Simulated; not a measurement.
# The crystal structure of IrP₃

IrP₃ in the cubic space group Im3̄; a = 8.028 Å. Cell and atoms were relaxed with r²SCAN with rVV10 dispersion.

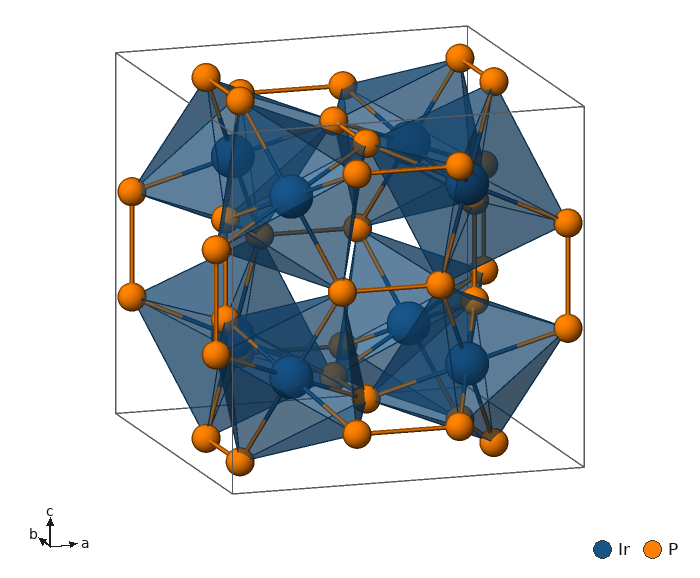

The Ir atoms sit inside the shaded polyhedra. Thin lines mark the conventional cell.

Around each Ir lie six P, at the corners of a distorted octahedron, 2.35 Å away. The IrP₆ octahedra share corners with one another. Each P is bound to two Ir and two P. Taken together, the bonds run through the whole crystal in three dimensions.

With 8 formula units in a cell of 517.4 Å³ the density is 7.32 g/cm³. The run says nothing on whether this crystal structure is the stable one.

Cost of the run (cell relaxation, r2SCAN+rVV10, P3Ir, 16 atoms, k-mesh 6×6×6, cutoff 500 eV): 53 s of wall time on 4 threads of Intel Xeon 6975P-C (Granite Rapids), shared host.
